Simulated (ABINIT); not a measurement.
# TiO2 (Rutile): a self-consistent loop beyond G0W0, cycle by cycle, part 2 of 2

Aim: iterate the self-energy on TiO2 (Rutile) and follow the gap from cycle to cycle.

ABINIT 10.8.3; PBE and many-body steps on it, plane waves. Known limits of the many-body steps: not at the basis limit; coarse k mesh.

So far. Step 11 (evGW, cycle 1): Against G0W0 in ABINIT (4×4×4 mesh, 92 bands, screening to 103.4 eV, Godby-Needs plasmon pole), the gap moves by +0.643 eV. Step 14 (evGW, cycle 2): Against the cycle before, the gap moves by +0.063 eV.

### 16. Screening, 4×4×4 mesh, 92 bands, screening to 103.4 eV

This step: RPA screening on PBE from quasiparticle energies, plane waves, norm-conserving pseudopotentials.

File run.abi:

```
acell 3*1.0 Angstrom
rprim 
  4.592200000000 0.000000000000 0.000000000000
  0.000000000000 4.592200000000 0.000000000000
  0.000000000000 0.000000000000 2.957400000000
ntypat 2
znucl 22 8
natom 6
typat 1 1 2 2 2 2
xred 
  0.000000000000 0.000000000000 0.000000000000
  0.500000000000 0.500000000000 0.500000000000
  0.304960000000 0.304960000000 0.000000000000
  0.195040000000 0.804960000000 0.500000000000
  0.695040000000 0.695040000000 0.000000000000
  0.804960000000 0.195040000000 0.500000000000
pp_dirpath "pseudos"
pseudos "Ti.upf, O.upf"
ecut 38
ngkpt 4 4 4
nshiftk 1
shiftk 0 0 0
kptopt 1
chksymbreak 0
istwfk *1
occopt 1
irdwfk 1
optdriver 3
nband 92
ecuteps 3.8
inclvkb 2
awtr 1
symchi 1
irdqps 1
gwcalctyp 10
nqptdm 17
qptdm 
  0.2500000000 0.0000000000 0.0000000000
  0.5000000000 0.0000000000 0.0000000000
  0.2500000000 0.2500000000 0.0000000000
  0.5000000000 0.2500000000 0.0000000000
  0.5000000000 0.5000000000 0.0000000000
  0.0000000000 0.0000000000 0.2500000000
  0.2500000000 0.0000000000 0.2500000000
  0.5000000000 0.0000000000 0.2500000000
  0.2500000000 0.2500000000 0.2500000000
  0.5000000000 0.2500000000 0.2500000000
  0.5000000000 0.5000000000 0.2500000000
  0.0000000000 0.0000000000 0.5000000000
  0.2500000000 0.0000000000 0.5000000000
  0.5000000000 0.0000000000 0.5000000000
  0.2500000000 0.2500000000 0.5000000000
  0.5000000000 0.2500000000 0.5000000000
  0.5000000000 0.5000000000 0.5000000000
indata_prefix "in"
outdata_prefix "out"
tmpdata_prefix "tmp"
```

File mrgscr.stdin:

```
2
merged
q0_SCR
out_SCR
1
```

Started as:

```bash
$ OMP_NUM_THREADS=1 mpirun -n 4 abinit run.abi > log; mrgscr < mrgscr.stdin
```

Elapsed: 2.1 min, on 4 MPI ranks of Arm Neoverse V1, shared host; peak memory 1.6 GiB; 8.4 min of CPU time.

Numbers from this step:

* plasma frequency: 32.58 eV
* plane waves in the screening matrix: 145

This screening reads the quasiparticle levels of the cycle before.

### 17. evGW, cycle 3

This step: evGW on PBE, plane waves, norm-conserving pseudopotentials.

Changes to run.abi since step 16:

```diff
@@ -27,12 +27,10 @@
 irdwfk 1
-optdriver 3
+optdriver 4
 nband 92
-ecuteps 3.8
-inclvkb 2
-awtr 1
-symchi 1
-irdqps 1
 gwcalctyp 10
-nqptdm 17
-qptdm 
+ecutsigx 38
+symsigma 1
+nkptgw 18
+kptgw 
+  0.0000000000 0.0000000000 0.0000000000
   0.2500000000 0.0000000000 0.0000000000
@@ -54,2 +52,25 @@
   0.5000000000 0.5000000000 0.5000000000
+bdgw 
+  13 30
+  13 30
+  13 30
+  13 30
+  13 30
+  13 30
+  13 30
+  13 30
+  13 30
+  13 30
+  13 30
+  13 30
+  13 30
+  13 30
+  13 30
+  13 30
+  13 30
+  13 30
+ecuteps 3.8
+irdscr 1
+ppmodel 1
+irdqps 1
 indata_prefix "in"
```

Started as:

```bash
$ OMP_NUM_THREADS=1 mpirun -n 4 abinit run.abi > log
```

Wall time 5.9 min (4 MPI ranks); peak memory 2.6 GiB.

This step gave:

```
quasiparticle gap on the mesh                         : 4.101 eV
gap of the density functional on the mesh             : 1.917 eV
k of the valence top                                  : 0, 0, 0
k of the conduction bottom                            : 0.5, 0, 0.5
least direct quasiparticle gap on the computed points : 4.156 eV
```

Against the cycle before, the gap moves by +0.010 eV.

### 18. Side by side

Times are wall times on 4 MPI ranks of Arm Neoverse V1, shared host, good to a factor of about two. A run's time includes the screening step that it read.

| run | mesh | bands | screening cutoff (eV) | DFT gap (eV) | gap on the mesh (eV) | direct (eV) | ε∞ used | time |
| --- | --- | --- | --- | --- | --- | --- | --- | --- |
| G0W0 | 4×4×4 | 92 | 103.4 | 1.917 | 3.385 | 3.385 | 8.61 | 2.7 min |
| evGW0, cycle 1 | 4×4×4 | 92 | 103.4 | 1.917 | 3.668 | 3.784 | 8.61 | 8.5 min |
| evGW0, cycle 2 | 4×4×4 | 92 | 103.4 | 1.917 | 3.611 | 3.653 | 8.61 | 8.5 min |
| evGW0, cycle 3 | 4×4×4 | 92 | 103.4 | 1.917 | 3.600 | 3.657 | 8.61 | 8.5 min |
| evGW0, cycle 4 | 4×4×4 | 92 | 103.4 | 1.917 | 3.605 | 3.659 | 8.61 | 8.5 min |
| evGW, cycle 1 | 4×4×4 | 92 | 103.4 | 1.917 | 4.028 | 4.085 | 6.53 | 8.5 min |
| evGW, cycle 2 | 4×4×4 | 92 | 103.4 | 1.917 | 4.091 | 4.145 | 6.22 | 8.5 min |
| evGW, cycle 3 | 4×4×4 | 92 | 103.4 | 1.917 | 4.101 | 4.156 | 6.18 | 8.5 min |

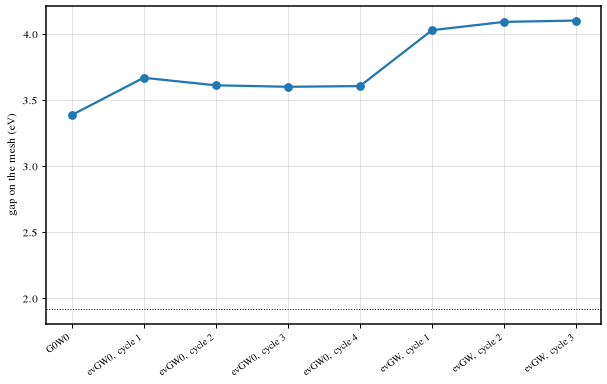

The gap through the cycles; the dotted line is the starting gap.

### 19. Results

```
G0W0           : 3.385 eV
evGW0, cycle 1 : 3.668 eV
evGW0, cycle 2 : 3.611 eV
evGW0, cycle 3 : 3.600 eV
evGW0, cycle 4 : 3.605 eV
evGW, cycle 1  : 4.028 eV
evGW, cycle 2  : 4.091 eV
evGW, cycle 3  : 4.101 eV
known limits   : not at the basis limit; coarse k mesh
```

What this shows: Only the bands that the input lists are updated; the others, empty or deep, keep the functional's energies or take a rigid shift. The evGW loop starts from the last levels of evGW0, so its cycles and time come on top of those. evGW0 ends at 3.61 eV, +0.22 eV from G0W0, after 4 cycles that took 24 min beside the first screening; the last moved the gap by 0.005 eV. evGW ends at 4.10 eV, +0.72 eV from G0W0, after 3 cycles that took 26 min beside the first screening; the last moved the gap by 0.010 eV. The first cycle of evGW0 takes the full correction, without the factor Z, so it overshoots the one-shot value. Against experiment, by evGW, cycle 3: the gap of 4.10 eV lies +1.05 eV from the measured 3.05 eV (kind not stated, quoted 2021); the gap of 4.10 eV lies +1.07 eV from the measured 3.03 eV (kind not stated, quoted 2016); the gap of 4.10 eV lies +1.01 eV from the measured 3.09 ± 0.06 eV (indirect, on SiO2 (quartz particles), 2024); the gap of 4.10 eV lies +0.82 eV from the measured 3.28 eV (optical, 2023). An exciton line or allowed optical edge lies below the quasiparticle gap by the binding energy; a forbidden edge can push the onset above it. These are gaps on the mesh, at modest bands and cutoff. The calculation has static nuclei and no excitons; a measured gap holds zero-point and thermal motion, which mostly lowers it. Bands and cutoff are finite, so the gap is not at the basis limit. The miss can reach some tenths of an eV and take either sign; the mesh is an error of its own. The 4×4×4 mesh is coarse for this cell, which bears on the long-range parts of exchange and screening. In the updated screening the q = 0 part is built from Kohn-Sham bands under a rigid shift, the other q from the quasiparticle levels.

[Paths, hosts, dates, memory and timing lines, banners, echoed tables and standing remarks are left out of the program output.]

[Logs are printed without paths, hosts, clocks, repeated set-up lines and the standing remarks that a program may print on its own settings, such as how far it seeks lower states.]

[Runs of the session that timed out or met a known fault of the program may be left out.]

[Hosts, paths, dates, database ids (printed as entryN), source tags and the programs' standing remarks are cut or masked in the printed files.]

[G0W0 gaps are taken among the corrected bands and points alone; a level outside them can change the order at an edge.]

[Where the unnamed code stands beside ABINIT at settings called matched, ABINIT's density can come from a denser mesh and the files from another edition; pairs whose starting gaps differed by over 0.03 eV were left out, so agreement reads better than it is.]
